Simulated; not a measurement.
**The self-interstitial Sc_i (4-fold void) in MgSc2S4 (Fd-3m) at charge +3**

Aim: the structure, spin and electronic states of Sc_i (4-fold void) in MgSc2S4 (Fd-3m) with charge +3. The model is a cell of 56 host atoms with 1 Sc put in.

Method: plane-wave PAW DFT, PBEsol; relaxation and single points of a defect supercell at fixed charge in a uniform background.

### Step 1. The structure

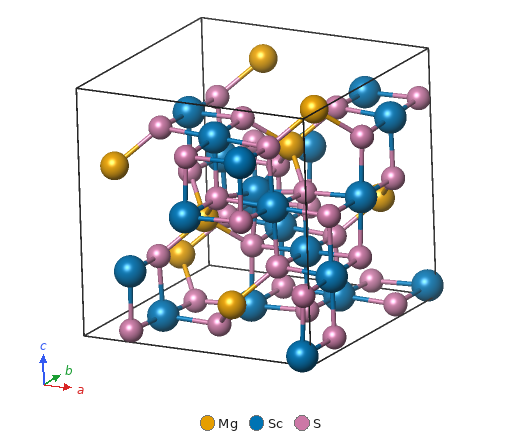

The cell as given, slightly off an axis (magnesium orange, scandium blue, sulfur pink). Some periodic images of atoms are drawn too.

The cell holds 57 atoms: 8 Mg, 17 Sc and 32 S. Cell: a = 10.581 Å, b = 10.581 Å, c = 10.581 Å, α = 90.0°, β = 90.0°, γ = 90.0°. It derives from MgSc2S4 (space group Fd-3m). Nearest the centre at fractional (0.162, 0.125, 0.088): Sc57 at 0.00 Å, Mg1 at 2.36 Å, Mg5 at 2.36 Å, S25 at 2.36 Å, S49 at 2.36 Å, S53 at 2.79 Å, S46 at 2.79 Å, S37 at 3.16 Å. The cell carries charge +3.

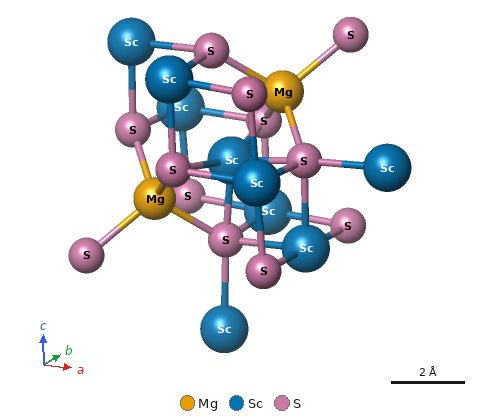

The atoms within 5 Å of the centre.

Known beforehand: the electronic dielectric constant, 6.61, and the static one, 15.67, from a response run on this crystal (DFPT, PBEsol) at that run's own cell.

The cell's shortest repeat is 10.6 Å.

### Step 2. Relaxing the atoms, PBEsol

Random displacements of about 0.05 Å break the site symmetry at the start, so that the relaxation can reach a distorted minimum if there is one. Forces are taken at one point at (¼, ¼, ¼). The cell holds 3 electrons fewer than the neutral one, with a uniform background that keeps it neutral on the whole.

The input, qp3.relax/input.yaml:

```yaml
crystal:
  lattice:
    - [10.58071308, 0.0, 0.0]
    - [0.0, 10.58071308, 0.0]
    - [0.0, 0.0, 10.58071308]
  atoms:
    - { symbol: Mg, position: [0.0, 0.0, 0.0] }
    - { symbol: Mg, position: [0.0, 0.5, 0.5] }
    - { symbol: Mg, position: [0.5, 0.0, 0.5] }
    - { symbol: Mg, position: [0.5, 0.5, 0.0] }
    - { symbol: Mg, position: [0.25, 0.25, 0.25] }
    - { symbol: Mg, position: [0.25, 0.75, 0.75] }
    - { symbol: Mg, position: [0.75, 0.25, 0.75] }
    - { symbol: Mg, position: [0.75, 0.75, 0.25] }
    - { symbol: Sc, position: [0.125, 0.125, 0.625] }
    - { symbol: Sc, position: [0.125, 0.625, 0.125] }
    - { symbol: Sc, position: [0.625, 0.125, 0.125] }
    - { symbol: Sc, position: [0.625, 0.625, 0.625] }
    - { symbol: Sc, position: [0.375, 0.375, 0.625] }
    - { symbol: Sc, position: [0.375, 0.875, 0.125] }
    - { symbol: Sc, position: [0.875, 0.375, 0.125] }
    - { symbol: Sc, position: [0.875, 0.875, 0.625] }
    - { symbol: Sc, position: [0.375, 0.125, 0.875] }
    - { symbol: Sc, position: [0.375, 0.625, 0.375] }
    - { symbol: Sc, position: [0.875, 0.125, 0.375] }
    - { symbol: Sc, position: [0.875, 0.625, 0.875] }
    - { symbol: Sc, position: [0.125, 0.375, 0.875] }
    - { symbol: Sc, position: [0.125, 0.875, 0.375] }
    - { symbol: Sc, position: [0.625, 0.375, 0.375] }
    - { symbol: Sc, position: [0.625, 0.875, 0.875] }
    - { symbol: S, position: [0.38308278, 0.11691722, 0.11691722] }
    - { symbol: S, position: [0.38308278, 0.61691722, 0.61691722] }
    - { symbol: S, position: [0.88308278, 0.11691722, 0.61691722] }
    - { symbol: S, position: [0.88308278, 0.61691722, 0.11691722] }
    - { symbol: S, position: [0.36691722, 0.36691722, 0.86691722] }
    - { symbol: S, position: [0.36691722, 0.86691722, 0.36691722] }
    - { symbol: S, position: [0.86691722, 0.36691722, 0.36691722] }
    - { symbol: S, position: [0.86691722, 0.86691722, 0.86691722] }
    - { symbol: S, position: [0.36691722, 0.13308278, 0.63308278] }
    - { symbol: S, position: [0.36691722, 0.63308278, 0.13308278] }
    - { symbol: S, position: [0.86691722, 0.13308278, 0.13308278] }
    - { symbol: S, position: [0.86691722, 0.63308278, 0.63308278] }
    - { symbol: S, position: [0.11691722, 0.11691722, 0.38308278] }
    - { symbol: S, position: [0.11691722, 0.61691722, 0.88308278] }
    - { symbol: S, position: [0.61691722, 0.11691722, 0.88308278] }
    - { symbol: S, position: [0.61691722, 0.61691722, 0.38308278] }
    - { symbol: S, position: [0.38308278, 0.38308278, 0.38308278] }
    - { symbol: S, position: [0.38308278, 0.88308278, 0.88308278] }
    - { symbol: S, position: [0.88308278, 0.38308278, 0.88308278] }
    - { symbol: S, position: [0.88308278, 0.88308278, 0.38308278] }
    - { symbol: S, position: [0.13308278, 0.36691722, 0.63308278] }
    - { symbol: S, position: [0.13308278, 0.86691722, 0.13308278] }
    - { symbol: S, position: [0.63308278, 0.36691722, 0.13308278] }
    - { symbol: S, position: [0.63308278, 0.86691722, 0.63308278] }
    - { symbol: S, position: [0.13308278, 0.13308278, 0.86691722] }
    - { symbol: S, position: [0.13308278, 0.63308278, 0.36691722] }
    - { symbol: S, position: [0.63308278, 0.13308278, 0.36691722] }
    - { symbol: S, position: [0.63308278, 0.63308278, 0.86691722] }
    - { symbol: S, position: [0.11691722, 0.38308278, 0.11691722] }
    - { symbol: S, position: [0.11691722, 0.88308278, 0.61691722] }
    - { symbol: S, position: [0.61691722, 0.38308278, 0.61691722] }
    - { symbol: S, position: [0.61691722, 0.88308278, 0.11691722] }
    - { symbol: Sc, position: [0.161988, 0.125, 0.088012] }
  host:
    repeats: [1, 1, 1]
    atoms:
      - { symbol: Mg, position: [0.0, 0.0, 0.0] }
      - { symbol: Mg, position: [0.0, 0.5, 0.5] }
      # ... 54 more atoms of the perfect host
total_charge: 3
basis:
  ecutwfc: 420
  xc_grid: 2
hamiltonian:
  xc: pbesol
kpoints:
  mp_grid: { grid: [1, 1, 1], shift: [0.25, 0.25, 0.25] }
scf:
  occupations: { method: fixed }
  max_iter: 60
output:
  forces: true
  charged_corrections:
    epsilon: 6.61
    static_epsilon: 15.67
    defect_position: [0.161988, 0.125, 0.088012]
relax:
  f_tol: 0.02
  max_steps: 80
  random_displacement: { amplitude: 0.05, seed: 6409 }
checkpoint:
  write: "../qp3.relax.run"
  compress: false
  write_wavefunctions: true
  write_every: 100000
```

Command:

```console
> dft run input.yaml --threads 4 --pin off --max-ram 14131MiB --backend cpu --events-out ev --progress --plain --runs-dir out
```

Numbers of over 12 decimals in the logs are rounded to 6 here.

Log:

```text
[... repeated set-up lines and file paths are left out, and long positions are rounded to six places ...]
Engine: dft, aarch64-unknown-linux-gnu
Pseudopotentials: kind: paw
Pseudopotential: Mg, paw, valence charge 10, recommended cutoff 420 eV (normal), Mg.paw
Pseudopotential: Sc, paw, valence charge 11, recommended cutoff 420 eV (normal), Sc.paw
Pseudopotential: S, paw, valence charge 6, recommended cutoff 420 eV (normal), S.paw
Functional definition: PBEsol
  exchange = pbesol_x
  correlation = pbesol_c
Crystal: 57 atoms, lattice volume = 1184.527 Å³
Basis set: ecut = 420 eV, 23031 PW (Γ), exchange–correlation on 144×144×144 points (8 copies of the dense FFT grid, shifted against one another)
Bands: 285, of which v1, the nominal top of the filled ones, is band 228 counted from 1 (227 counted from 0)
Symmetry: 1 space group operations
k-points: 1
Non-local potential: Mg, projectors of the file, l = 0: 3, l = 1: 2, l = 2: 1
Non-local potential: Sc, projectors of the file, l = 0: 3, l = 1: 2, l = 2: 3, l = 3: 1
Non-local potential: S, projectors of the file, l = 0: 2, l = 1: 2, l = 2: 2
PAW form: soft (Blöchl's): semilocal exchange-correlation on the pseudo side does not see the compensation charge
PAW frozen core: Mg, regenerated for the run's functional, and the local potential with it (the file was generated under x = pbe(κ = 0.804, μ = 0.219515), c = pbe(β = 0.066725))
PAW frozen core: Sc, regenerated for the run's functional, and the local potential with it (the file was generated under x = pbe(κ = 0.804, μ = 0.219515), c = pbe(β = 0.066725))
PAW frozen core: S, regenerated for the run's functional, and the local potential with it (the file was generated under x = pbe(κ = 0.804, μ = 0.219515), c = pbe(β = 0.066725))
PAW one-centre angular grid: Mg, 110 points (default); XC on 64 Gauss nodes
PAW one-centre angular grid: Sc, 590 points (default); XC on 64 Gauss nodes
PAW one-centre angular grid: S, 110 points (default); XC on 64 Gauss nodes
Initial density: superposition of atomic densities (neutral atoms scaled as one to the charged cell's electrons: chi_scale 0, normalization atom), corrected by the library's trained network
Initial wavefunctions: pseudopotential atomic-orbital guess
Functional: x = pbesol(κ = 0.804, μ = 0.123457), c = pbesol(β = 0.046)
SCF iter   1: F=—  HF=-79628.919024 eV  |F-HF|=—  |Δ(HF+E_count)|=         —  Δρ=1.30e-2  dr2=3.92e0  ethr=1.77e-3  ⟨swp⟩=4.0  Hψ=759  notcnv=0  defer=54
preconditioner: auto → Resta (q_TF=auto, 2.327 Å⁻¹)  ε∞=6.7  [insulator: Δε(μ)=0.746 eV  Ē_g=7.203 eV  n_scr=250 (ndim 8)  ℏωp=17.3 eV  f_vac=0.021  ε∞_Penn≈6.7]
SCF iter   2: F=—  HF=-79628.055362 eV  |F-HF|=—  |Δ(HF+E_count)|=   8.64e-1  Δρ=4.10e-3  dr2=3.07e-1  ethr=8.59e-4  ⟨swp⟩=4.0  Hψ=514  notcnv=0  defer=54
SCF iter   3: F=—  HF=-79627.993947 eV  |F-HF|=—  |Δ(HF+E_count)|=   6.14e-2  Δρ=2.09e-3  dr2=9.27e-2  ethr=6.73e-5  ⟨swp⟩=3.0  Hψ=416  notcnv=0  defer=55
SCF iter   4: F=—  HF=-79627.969548 eV  |F-HF|=—  |Δ(HF+E_count)|=   2.44e-2  Δρ=8.65e-4  dr2=1.99e-2  ethr=2.03e-5  ⟨swp⟩=3.0  Hψ=463  notcnv=0  defer=55
SCF iter   5: F=—  HF=-79627.966996 eV  |F-HF|=—  |Δ(HF+E_count)|=   2.55e-3  Δρ=3.91e-4  dr2=3.83e-3  ethr=4.36e-6  ⟨swp⟩=3.0  Hψ=529  notcnv=0  defer=55
SCF iter   6: F=—  HF=-79627.967144 eV  |F-HF|=—  |Δ(HF+E_count)|=   1.48e-4  Δρ=1.21e-4  dr2=2.85e-4  ethr=8.39e-7  ⟨swp⟩=2.0  Hψ=413  notcnv=0  defer=55
SCF iter   7: F=—  HF=-79627.967148 eV  |F-HF|=—  |Δ(HF+E_count)|=   3.87e-6  Δρ=4.53e-5  dr2=3.71e-5  ethr=6.25e-8  ⟨swp⟩=2.0  Hψ=411  notcnv=0  defer=55
SCF iter   8: F=-79627.967152 eV  HF=-79627.967151 eV  |F-HF|=1.32e-6  |Δ(HF+E_count)|=   2.51e-6  Δρ=1.22e-5  dr2=3.35e-6  ethr=2.19e-9  ⟨swp⟩=4.0  Hψ=923  notcnv=0
SCF 1 converged in 8 iterations: F = -79627.967152 eV  dr2 = 3.35e-6
  greatest PAW one-centre occupation: 1.000 electrons in one spin orbital (limit 2), on the Mg atom at site 4 (counted from 0), in its partial waves of l = 0
relax step   1: F+E_penalty+E_count = -79627.96715185 eV  Δ(F+E_penalty+E_count) = +0.000e0 eV  max|allowed force component| = 3.743e0 eV/Å  Δτ_max = 0.0000 Å  (8 SCF iters, dr2 threshold 1.00e-5 eV, accepted)
[... the SCF cycles and remarks between the steps are left out from here to the last step ...]
relax step   2: F+E_penalty+E_count = -79630.99813257 eV  Δ(F+E_penalty+E_count) = -3.031e0 eV  max|allowed force component| = 1.766e0 eV/Å  Δτ_max = 0.1948 Å  (6 SCF iters, dr2 threshold 1.00e-4 eV, accepted)
relax step   3: F+E_penalty+E_count = -79631.99274089 eV  Δ(F+E_penalty+E_count) = -9.946e-1 eV  max|allowed force component| = 5.042e-1 eV/Å  Δτ_max = 0.1947 Å  (6 SCF iters, dr2 threshold 1.00e-4 eV, accepted)
relax step   4: F+E_penalty+E_count = -79632.24119045 eV  Δ(F+E_penalty+E_count) = -2.484e-1 eV  max|allowed force component| = 2.527e-1 eV/Å  Δτ_max = 0.1445 Å  (6 SCF iters, dr2 threshold 2.07e-5 eV, accepted)
relax step   5: F+E_penalty+E_count = -79632.29330195 eV  Δ(F+E_penalty+E_count) = -5.211e-2 eV  max|allowed force component| = 4.580e-2 eV/Å  Δτ_max = 0.1437 Å  (6 SCF iters, dr2 threshold 5.21e-6 eV, accepted)
SCF iter   1: F=—  HF=-79632.293230 eV  |F-HF|=—  |Δ(HF+E_count)|=         —  Δρ=4.70e-4  dr2=2.87e-3  ethr=8.11e-6  ⟨swp⟩=5.0  Hψ=799  notcnv=0  defer=54
SCF iter   2: F=—  HF=-79632.292710 eV  |F-HF|=—  |Δ(HF+E_count)|=   5.20e-4  Δρ=2.36e-4  dr2=4.91e-4  ethr=6.29e-7  ⟨swp⟩=2.0  Hψ=510  notcnv=0  defer=54
SCF iter   3: F=—  HF=-79632.292647 eV  |F-HF|=—  |Δ(HF+E_count)|=   6.26e-5  Δρ=6.09e-5  dr2=5.42e-5  ethr=1.08e-7  ⟨swp⟩=2.0  Hψ=463  notcnv=0  defer=51
SCF iter   4: F=—  HF=-79632.294056 eV  |F-HF|=—  |Δ(HF+E_count)|=   1.41e-3  Δρ=1.61e-5  dr2=3.74e-6  ethr=1.19e-8  ⟨swp⟩=2.0  Hψ=462  notcnv=0  defer=51
SCF iter   5: F=—  HF=-79632.294058 eV  |F-HF|=—  |Δ(HF+E_count)|=   2.31e-6  Δρ=4.76e-6  dr2=5.35e-7  ethr=8.20e-10  ⟨swp⟩=2.0  Hψ=462  notcnv=0  defer=51
SCF iter   6: F=—  HF=-79632.294058 eV  |F-HF|=—  |Δ(HF+E_count)|=   3.04e-7  Δρ=2.16e-6  dr2=1.12e-7  ethr=2.19e-11  ⟨swp⟩=4.0  Hψ=924  notcnv=0
SCF iter   7: F=-79632.294059 eV  HF=-79632.294059 eV  |F-HF|=8.24e-9  |Δ(HF+E_count)|=   2.55e-8  Δρ=9.68e-7  dr2=1.99e-8  ethr=2.19e-11  ⟨swp⟩=4.0  Hψ=903  notcnv=0
SCF 6 converged in 7 iterations: F = -79632.294059 eV  dr2 = 1.99e-8
relax step   6: F+E_penalty+E_count = -79632.29405851 eV  Δ(F+E_penalty+E_count) = -7.566e-4 eV  max|allowed force component| = 1.146e-2 eV/Å  Δτ_max = 0.0138 Å  (7 SCF iters, accepted)
NSCF: frozen V_eff on 1 k-points
the band table was solved once a step of the walk had ended and its energy, with any forces and stress, was formed, with the checks that follow a solve (1200 applications of the Hamiltonian). They found nothing against the state; [...]
SCF converged after 7 iterations
Free energy (F): -79632.294059 eV
Harris-Foulkes:  -79632.294059 eV  (|F-HF|=8.24e-9)
Internal energy: -79632.294059 eV  (E = F + TS)
E sigma→0 (E₀):  -79632.294059 eV
Fermi energy:    6.047494 eV
--- Per-component energies (eV) ---
  E_band       = -5927.451598
  E_kinetic    = 8469.976474
  E_local      = -34114.298241  (includes V_loc(G=0)·N_el)
  E_nonlocal   = 3048.228788
  E_hartree    = 12141.282766
  E_xc         = -5077.899389
  E_vxc        = -5299.807681  (∫ρ·V_xc dr)
  E_paw        = -36769.034746  (= ΣΔE_a)
  E_vpaw       = -2314.110844  (= ΣTr[D̂ρ^β])
  E_aug_tail   = 0.000202  (compensation charges beyond the density's cutoff)
  E_ewald      = -27335.196614
  E_core_change = 4.646701  (= ΣΔE_core)
  E_smearing   = -0.000000  (= −TS)
  E_closure    = -0.000000  (closes the sum)
  E_deformation_potential = 41.554041  (in the stress; not in F)
  Σ components = -79632.294059   (vs F -79632.294059, Δ=0.00e0)
--- Forces (eV/Å), atoms counted from 1 ---
  atom   1  Mg     0.00813457     0.00679846     0.00798726
  atom   2  Mg    -0.00180193     0.00206496     0.00288183
  [... 2 atoms left out ...]
  atom   5  Mg    -0.00801792    -0.00716022    -0.01023052
  [... 11 atoms left out ...]
  atom  17  Sc     0.00356650    -0.00298790    -0.00275407
  [... 7 atoms left out ...]
  atom  25  S     -0.00931193     0.00129297     0.00279420
  [... 9 atoms left out ...]
  atom  35  S      0.00698456    -0.00471056    -0.00427551
  [... 1 atom left out ...]
  atom  37  S      0.00422535     0.00384749    -0.01136605
  [... 8 atoms left out ...]
  atom  46  S     -0.00436745     0.00667748    -0.00501551
  [... 2 atoms left out ...]
  atom  49  S     -0.00374360    -0.00176703     0.00324581
  [... 3 atoms left out ...]
  atom  53  S      0.00263481    -0.01145513     0.00225600
  [... 3 atoms left out ...]
  atom  57  Sc     0.01040077     0.00999800     0.00851869
  max |Σ_I F_I| component: 1.96e-5 eV/Å
--- Charged-cell corrections in eV (Makov–Payne, q = +3.000 e, ε = 15.670) ---
  F (periodic)     = -79632.294059  (uncorrected; the corrections below are reported, never added to it)
  E_corr1          = +1.108882  (monopole, q²α_M/2εL)
  F Makov-Payne    = -79631.185177  (F + E_corr1; no measured alignment; for a localised charge, not one spread in a band: unchecked)
  no potential alignment in this run, which stands beside a crystal: run the host's input off dft write-host-input, and read the two finished runs by dft place-levels (neither reads a slab, a wire or a sheet, whose cell leaves a vacuum)
--- Band table (eV) ---
  k-point 0: bands = ["-68.4411", "-68.4393", "-68.0040", "-68.0040", [... 277 left out ...] "10.0688", "10.1736", "10.2845", "10.2847"]
--- Relaxed structure (6 steps of the walk, 6 accepted, 0 SCFs on fresh bases) ---
  F+E_penalty+E_count = -79632.29405851 eV   max|allowed force component| = 1.146e-2 eV/Å
  atoms:
    - { symbol: Mg, position: [-0.027840, -0.028181, -0.028931] }
    - { symbol: Mg, position: [0.003852, 0.500217, 0.499395] }
    [... 2 atoms left out ...]
    - { symbol: Mg, position: [0.278378, 0.277992, 0.277373] }
    [... 11 atoms left out ...]
    - { symbol: Sc, position: [0.378294, 0.125012, 0.871260] }
    [... 7 atoms left out ...]
    - { symbol: S, position: [0.370073, 0.122644, 0.121871] }
    [... 9 atoms left out ...]
    - { symbol: S, position: [0.880618, 0.127323, 0.126513] }
    [... 1 atom left out ...]
    - { symbol: S, position: [0.122990, 0.122610, 0.368955] }
    [... 8 atoms left out ...]
    - { symbol: S, position: [0.127706, 0.880243, 0.126510] }
    [... 2 atoms left out ...]
    - { symbol: S, position: [0.127666, 0.127289, 0.879510] }
    [... 3 atoms left out ...]
    - { symbol: S, position: [0.123021, 0.369723, 0.121848] }
    [... 3 atoms left out ...]
    - { symbol: Sc, position: [0.125249, 0.124868, 0.124083] }
```

Run time: 90 s. Hardware: 4 threads of Arm Neoverse V1, shared host; peak memory 2.1 GiB; 5.7 min of CPU time.

The steps of the relaxation:

| step | energy less that of the first step (eV) | largest force component (eV/Å) |
| --- | --- | --- |
| 1 | 0.0000 | 3.7432 |
| 2 | -3.0310 | 1.7657 |
| 3 | -4.0256 | 0.5042 |
| 4 | -4.2740 | 0.2527 |
| 5 | -4.3262 | 0.0458 |
| 6 | -4.3269 | 0.0115 |

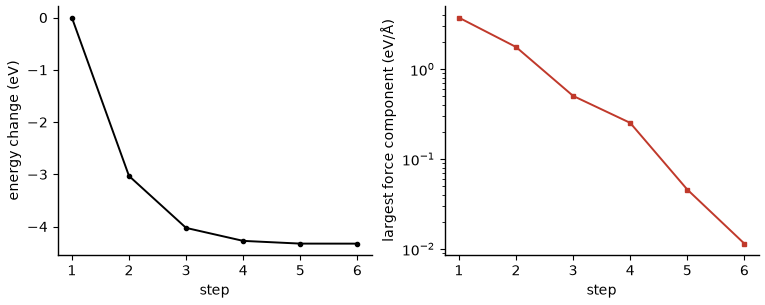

Energy and largest force along the relaxation.

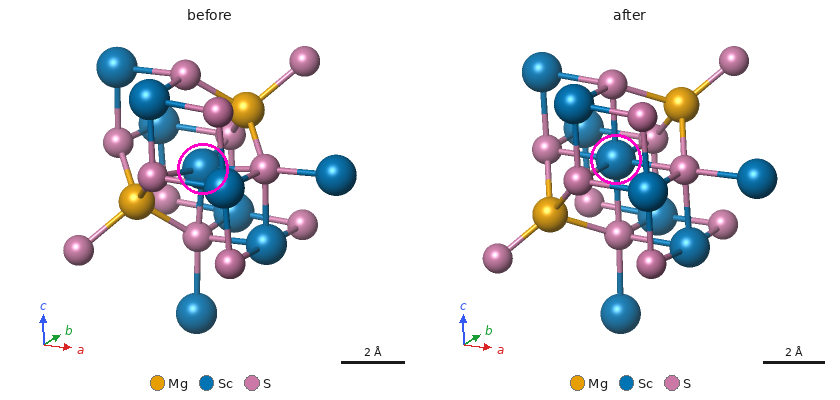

Before and after: the atoms that start within 5 Å of the centre. Sc57, which moves most, is ringed if it is among them.

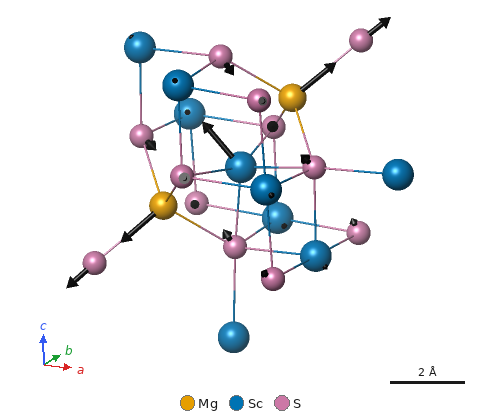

Displacements in the relaxation from the typed sites near the centre, exaggerated, the mean shift taken out; the longest in the cell stands for 0.54 Å.

The atoms that moved most (Å, from the sites as typed, ahead of the random displacement, the mean shift of all atoms taken out):

| atom | dx | dy | dz | length |
| --- | --- | --- | --- | --- |
| Sc57 | -0.386 | -0.001 | 0.384 | 0.544 |
| Mg1 | -0.291 | -0.298 | -0.304 | 0.516 |
| Mg5 | 0.303 | 0.297 | 0.292 | 0.515 |
| S32 | -0.180 | -0.186 | -0.193 | 0.322 |
| S41 | 0.192 | 0.186 | 0.179 | 0.322 |
| S35 | 0.148 | -0.061 | -0.067 | 0.174 |
| S37 | 0.067 | 0.061 | -0.147 | 0.173 |
| S46 | -0.054 | 0.141 | -0.067 | 0.166 |

The largest force component ends at 0.0115 eV/Å, within the tolerance of 0.02 eV/Å. The energy fell by 4.33 eV, counted from the randomly displaced start.

Neighbours of Sc57 at the end:

| atom | distance (Å) |
| --- | --- |
| S49 | 2.588 |
| S46 | 2.589 |
| S35 | 2.589 |
| S25 | 2.591 |
| S53 | 2.591 |
| S37 | 2.591 |
| Mg1 | 2.805 |
| Mg5 | 2.807 |

(Part 1 of 2 ends here.)

[Logs are printed without paths, hosts, clocks, repeated set-up lines and the standing remarks that a program may print on its own settings, such as how far it seeks lower states.]

[Hosts, paths, dates, database ids (printed as entryN), source tags and the programs' standing remarks are cut or masked in the printed files.]

[A defect's name tells the site on which it was built; relaxed atoms can leave that site.]

[For some hosts the program warned that the k-mesh of the response run may be too coarse for force constants and the static dielectric constant; such warnings are not shown here.]
